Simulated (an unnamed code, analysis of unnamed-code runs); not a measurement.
# Al3GaN4 (Pm), nudged elastic band: V_N hop (3.1 Å) (q = 0)

How high is the barrier when N changes place in Al3GaN4 (Pm)? The case: V_N hop (3.1 Å), charge 0, in a cell of 96 host atoms with 1 N taken out.

Calculated with the unnamed code; plane-wave PAW DFT, PBEsol; nudged elastic band between two relaxed defect structures.

## (1) Set-up

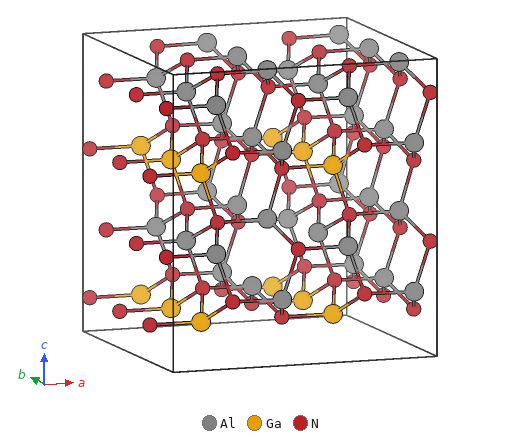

The cell as given, slightly off an axis (aluminium grey, gallium orange, nitrogen red). Some periodic images of atoms are drawn too.

The cell holds 95 atoms: 36 Al, 12 Ga and 47 N. Cell: a = 10.087 Å, b = 9.390 Å, c = 10.836 Å, α = 90.0°, β = 90.0°, γ = 90.0°. It derives from Al3GaN4 (space group Pm). Nearest the centre at fractional (0.558, 0.583, 0.708): Al90 at 1.08 Å, N92 at 1.56 Å, Al75 at 2.46 Å, Al74 at 2.47 Å, Ga91 at 2.48 Å, Al73 at 2.49 Å, N48 at 2.66 Å, N77 at 2.71 Å.

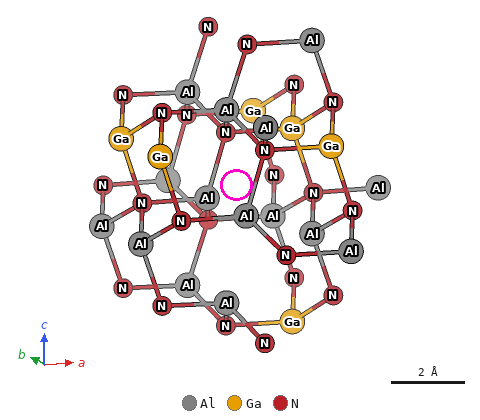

The atoms within 5 Å of the centre. A ring marks the middle of the ideal hop wherever no atom is near it.

The cell's shortest repeat is 9.4 Å.

## (2) Relaxation of the start point, charge 0

A barrier is counted from a minimum, so both ends are relaxed first. Small random displacements break the symmetry of the ideal sites, so that the defect can distort if it gains by it. The cell holds an odd number of electrons, so the run is spin-polarised with the moment held at 1 μB.

The input, q0_M1.start/input.yaml:

```yaml
crystal:
  lattice:
    - [10.08692303, 0.0, 0.00025291]
    - [0.0, 9.39015873, 0.0]
    - [-0.00644803, 0.0, 10.83602103]
  atoms:
    - { symbol: Al, position: [0.25011431, 0.16666667, 0.08366544] }
    - { symbol: Al, position: [0.00045971, 0.16666667, 0.41740264] }
    - { symbol: Al, position: [0.00054365, 0.0, 0.16584605] }
    - { symbol: Ga, position: [0.24970977, 0.0, 0.33310103] }
    - { symbol: "N", position: [0.05558724, 0.0, 0.33316332] }
    - { symbol: "N", position: [0.06122767, 0.16666667, 0.08357752] }
    - { symbol: "N", position: [0.31256197, 0.16666667, 0.4200968] }
    - { symbol: "N", position: [0.31159519, 0.0, 0.16314769] }
    - { symbol: Al, position: [0.25011431, 0.16666667, 0.58366544] }
    - { symbol: Al, position: [0.00045971, 0.16666667, 0.91740264] }
    - { symbol: Al, position: [0.00054365, 0.0, 0.66584605] }
    - { symbol: Ga, position: [0.24970977, 0.0, 0.83310103] }
    - { symbol: "N", position: [0.05558724, 0.0, 0.83316332] }
    - { symbol: "N", position: [0.06122767, 0.16666667, 0.58357752] }
    - { symbol: "N", position: [0.31256197, 0.16666667, 0.9200968] }
    - { symbol: "N", position: [0.31159519, 0.0, 0.66314769] }
    - { symbol: Al, position: [0.25011431, 0.5, 0.08366544] }
    - { symbol: Al, position: [0.00045971, 0.5, 0.41740264] }
    - { symbol: Al, position: [0.00054365, 0.33333333, 0.16584605] }
    - { symbol: Ga, position: [0.24970977, 0.33333333, 0.33310103] }
    - { symbol: "N", position: [0.05558724, 0.33333333, 0.33316332] }
    - { symbol: "N", position: [0.06122767, 0.5, 0.08357752] }
    - { symbol: "N", position: [0.31256197, 0.5, 0.4200968] }
    - { symbol: "N", position: [0.31159519, 0.33333333, 0.16314769] }
    - { symbol: Al, position: [0.25011431, 0.5, 0.58366544] }
    - { symbol: Al, position: [0.00045971, 0.5, 0.91740264] }
    - { symbol: Al, position: [0.00054365, 0.33333333, 0.66584605] }
    - { symbol: Ga, position: [0.24970977, 0.33333333, 0.83310103] }
    - { symbol: "N", position: [0.05558724, 0.33333333, 0.83316332] }
    - { symbol: "N", position: [0.06122767, 0.5, 0.58357752] }
    - { symbol: "N", position: [0.31256197, 0.5, 0.9200968] }
    - { symbol: "N", position: [0.31159519, 0.33333333, 0.66314769] }
    - { symbol: Al, position: [0.25011431, 0.83333333, 0.08366544] }
    - { symbol: Al, position: [0.00045971, 0.83333333, 0.41740264] }
    - { symbol: Al, position: [0.00054365, 0.66666667, 0.16584605] }
    - { symbol: Ga, position: [0.24970977, 0.66666667, 0.33310103] }
    - { symbol: "N", position: [0.05558724, 0.66666667, 0.33316332] }
    - { symbol: "N", position: [0.06122767, 0.83333333, 0.08357752] }
    - { symbol: "N", position: [0.31256197, 0.83333333, 0.4200968] }
    - { symbol: "N", position: [0.31159519, 0.66666667, 0.16314769] }
    - { symbol: Al, position: [0.25011431, 0.83333333, 0.58366544] }
    - { symbol: Al, position: [0.00045971, 0.83333333, 0.91740264] }
    - { symbol: Al, position: [0.00054365, 0.66666667, 0.66584605] }
    - { symbol: Ga, position: [0.24970977, 0.66666667, 0.83310103] }
    - { symbol: "N", position: [0.05558724, 0.66666667, 0.83316332] }
    - { symbol: "N", position: [0.06122767, 0.83333333, 0.58357752] }
    - { symbol: "N", position: [0.31256197, 0.83333333, 0.9200968] }
    - { symbol: "N", position: [0.31159519, 0.66666667, 0.66314769] }
    - { symbol: Al, position: [0.75011431, 0.16666667, 0.08366544] }
    - { symbol: Al, position: [0.50045971, 0.16666667, 0.41740264] }
    - { symbol: Al, position: [0.50054365, 0.0, 0.16584605] }
    - { symbol: Ga, position: [0.74970977, 0.0, 0.33310103] }
    - { symbol: "N", position: [0.55558724, 0.0, 0.33316332] }
    - { symbol: "N", position: [0.56122767, 0.16666667, 0.08357752] }
    - { symbol: "N", position: [0.81256197, 0.16666667, 0.4200968] }
    - { symbol: "N", position: [0.81159519, 0.0, 0.16314769] }
    - { symbol: Al, position: [0.75011431, 0.16666667, 0.58366544] }
    - { symbol: Al, position: [0.50045971, 0.16666667, 0.91740264] }
    - { symbol: Al, position: [0.50054365, 0.0, 0.66584605] }
    - { symbol: Ga, position: [0.74970977, 0.0, 0.83310103] }
    - { symbol: "N", position: [0.55558724, 0.0, 0.83316332] }
    - { symbol: "N", position: [0.56122767, 0.16666667, 0.58357752] }
    - { symbol: "N", position: [0.81256197, 0.16666667, 0.9200968] }
    - { symbol: "N", position: [0.81159519, 0.0, 0.66314769] }
    - { symbol: Al, position: [0.75011431, 0.5, 0.08366544] }
    - { symbol: Al, position: [0.50045971, 0.5, 0.41740264] }
    - { symbol: Al, position: [0.50054365, 0.33333333, 0.16584605] }
    - { symbol: Ga, position: [0.74970977, 0.33333333, 0.33310103] }
    - { symbol: "N", position: [0.55558724, 0.33333333, 0.33316332] }
    - { symbol: "N", position: [0.56122767, 0.5, 0.08357752] }
    - { symbol: "N", position: [0.81256197, 0.5, 0.4200968] }
    - { symbol: "N", position: [0.81159519, 0.33333333, 0.16314769] }
    - { symbol: Al, position: [0.75011431, 0.5, 0.58366544] }
    - { symbol: Al, position: [0.50045971, 0.5, 0.91740264] }
    - { symbol: Al, position: [0.50054365, 0.33333333, 0.66584605] }
    - { symbol: Ga, position: [0.74970977, 0.33333333, 0.83310103] }
    - { symbol: "N", position: [0.55558724, 0.33333333, 0.83316332] }
    - { symbol: "N", position: [0.81256197, 0.5, 0.9200968] }
    - { symbol: "N", position: [0.81159519, 0.33333333, 0.66314769] }
    - { symbol: Al, position: [0.75011431, 0.83333333, 0.08366544] }
    - { symbol: Al, position: [0.50045971, 0.83333333, 0.41740264] }
    - { symbol: Al, position: [0.50054365, 0.66666667, 0.16584605] }
    - { symbol: Ga, position: [0.74970977, 0.66666667, 0.33310103] }
    - { symbol: "N", position: [0.55558724, 0.66666667, 0.33316332] }
    - { symbol: "N", position: [0.56122767, 0.83333333, 0.08357752] }
    - { symbol: "N", position: [0.81256197, 0.83333333, 0.4200968] }
    - { symbol: "N", position: [0.81159519, 0.66666667, 0.16314769] }
    - { symbol: Al, position: [0.75011431, 0.83333333, 0.58366544] }
    - { symbol: Al, position: [0.50045971, 0.83333333, 0.91740264] }
    - { symbol: Al, position: [0.50054365, 0.66666667, 0.66584605] }
    - { symbol: Ga, position: [0.74970977, 0.66666667, 0.83310103] }
    - { symbol: "N", position: [0.55558724, 0.66666667, 0.83316332] }
    - { symbol: "N", position: [0.56122767, 0.83333333, 0.58357752] }
    - { symbol: "N", position: [0.81256197, 0.83333333, 0.9200968] }
    - { symbol: "N", position: [0.81159519, 0.66666667, 0.66314769] }
basis:
  ecutwfc: 420
  xc_grid: 2
hamiltonian:
  xc: pbesol
kpoints:
  mp_grid: { grid: [1, 1, 1], shift: [0.25, 0.25, 0.25] }
magnetization:
  spin_polarized: true
  initial_magnetization: 1
  spin_locking: { lock_magnetization: hard }
scf:
  occupations: { method: fixed }
  max_iter: 150
output:
  forces: true
relax:
  f_tol: 0.02
  max_steps: 70
  random_displacement: { amplitude: 0.03, seed: 6975 }
```

Run with:

```
$ dft run input.yaml --threads 32 --pin off --max-ram 84787MiB --backend cuda --events-out ev --progress --plain --runs-dir out --max-vram 78GiB
```

Log:

```text
[... repeated set-up lines and file paths are left out, and long positions are rounded to six places ...]
[...]
Engine: dft, aarch64-unknown-linux-gnu
[...]
Pseudopotential: Al, paw, valence charge 3, recommended cutoff 420 eV (normal), Al.paw
Pseudopotential: Ga, paw, valence charge 13, recommended cutoff 420 eV (normal), Ga.paw
Pseudopotential: N, paw, valence charge 5, recommended cutoff 420 eV (normal), N.paw
Functional definition: PBEsol
[...]
Crystal: 95 atoms, lattice volume = 1026.364 Å³
Basis set: ecut = 420 eV, 20007 PW (Γ), exchange–correlation on 144×128×150 points (8 copies of the dense FFT grid, shifted against one another)
Bands: 345, of which v1, the nominal top of the filled ones, is band 250 counted from 1 (249 counted from 0)
[...]
SCF iter  10: F=-81702.730883 eV  HF=-81702.730886 eV  |F-HF|=3.25e-6  |Δ(HF+E_count)|=   8.55e-7  Δρ=9.72e-6 (↑9.72e-6 ↓8.98e-6)  dr2=3.65e-6  dr2_m=2.59e-8  M=1.000 μB ∫|m|=1.045 μB  ethr=2.00e-9  ⟨ [...]
SCF 1 converged in 10 iterations: F = -81702.730883 eV  dr2 = 3.65e-6
[...]
relax step   1: F+E_penalty+E_count = -81702.73088312 eV  Δ(F+E_penalty+E_count) = +0.000e0 eV  max|allowed force component| = 9.472e-1 eV/Å  Δτ_max = 0.0000 Å  (10 SCF iters, dr2 threshold 1.00e-5 eV [...]
[... the SCF cycles and remarks between the steps are left out from here to the last step ...]
relax step   9: F+E_penalty+E_count = -81703.75297615 eV  Δ(F+E_penalty+E_count) = +4.077e-3 eV  max|allowed force component| = 1.816e-1 eV/Å  Δτ_max = 0.0750 Å  (8 SCF iters, dr2 threshold 1.83e-6 eV [...]
[...]
relax step  12: F+E_penalty+E_count = -81703.76800262 eV  Δ(F+E_penalty+E_count) = -7.171e-4 eV  max|allowed force component| = 3.949e-2 eV/Å  Δτ_max = 0.0115 Å  (5 SCF iters, dr2 threshold 1.74e-6 eV [...]
[...]
SCF 14 converged in 2 iterations: F = -81703.768568 eV  dr2 = 2.14e-8
[...]
```

Wall time 8.9 s (1 × NVIDIA GB200 with 32 threads of Arm Neoverse V2, shared host); peak memory 1.6 GiB.

Step by step:

```tsv
step	energy less that of the first step (eV)	largest force component (eV/Å)
1	0.0000	0.9472
3	-0.9489	0.4152
5	-0.9977	0.1543
7	-0.8339	1.0032
9	-1.0221	0.1816
11	-1.0364	0.0536
13	-1.0377	0.0058
14	-1.0377	0.0058
```

Relaxation steps 7, 9 were tried and not accepted.

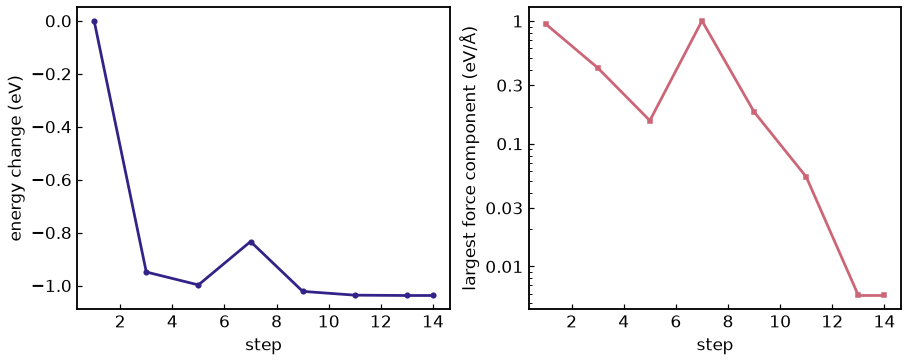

Energy and largest force along the relaxation.

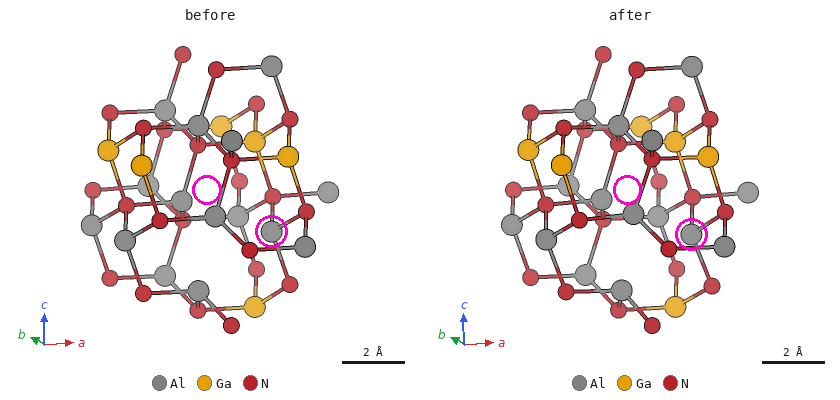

Before and after: the atoms that start within 5 Å of the centre. Al73, which moves most, is ringed if it is among them. A ring with no atom in it marks the middle of the ideal hop.

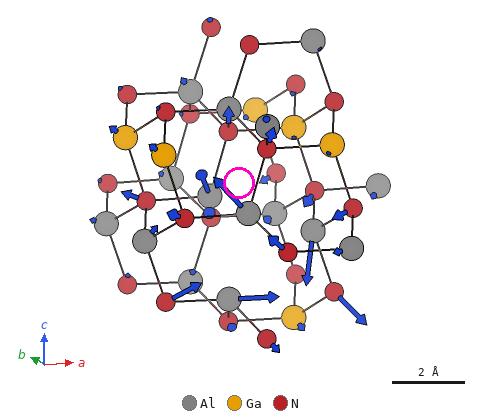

Displacements in the relaxation from the typed sites near the centre, exaggerated, the mean shift taken out; the longest in the cell stands for 0.11 Å. A ring marks the middle of the ideal hop wherever no atom is near it.

The atoms that moved most (Å, from the sites as typed, ahead of the random displacement, the mean shift of all atoms taken out):

```tsv
atom	dx	dy	dz	length
Al73	-0.014	-0.001	-0.105	0.106
Al90	-0.045	-0.067	0.063	0.103
Al75	-0.045	0.069	0.061	0.103
Al66	0.101	-0.001	-0.001	0.101
N71	0.068	0.000	-0.070	0.098
N23	0.073	0.000	0.033	0.080
N62	-0.021	0.047	0.023	0.056
N93	-0.022	-0.046	0.020	0.055
```

Neighbours of N92 at the end:

```tsv
atom	distance (Å)
Al89	1.884
Al90	1.891
Al74	1.892
Ga91	1.951
N47	3.052
N31	3.066
N85	3.103
N70	3.107
N93	3.111
Ga44	3.112
N61	3.114
N48	3.124
N94	3.141
N78	3.158
N77	3.160
```

Numbers from this step:

```yaml
free_energy: -81703.7686 eV
total_moment: 1 μB
integral_of_the_absolute_spin_density: 1.087 μB
spin_contamination: 0.004319
r_m_s_move_of_the_farther_half_of_the_atoms: 0.01731 Å
largest_move_from_the_ideal_geometry_of_this_structure_a_common_shift_of_the_far_atoms_taken_out: 0.1083 Å
```

The relaxation gained 1.038 eV and ended with a largest force component of 0.0058 eV/Å.

(Continued in part 2 of 4.)

[Logs are printed without paths, hosts, clocks, repeated set-up lines and the standing remarks that a program may print on its own settings, such as how far it seeks lower states.]

[Hosts, paths, dates, database ids (printed as entryN), source tags and the programs' standing remarks are cut or masked in the printed files.]
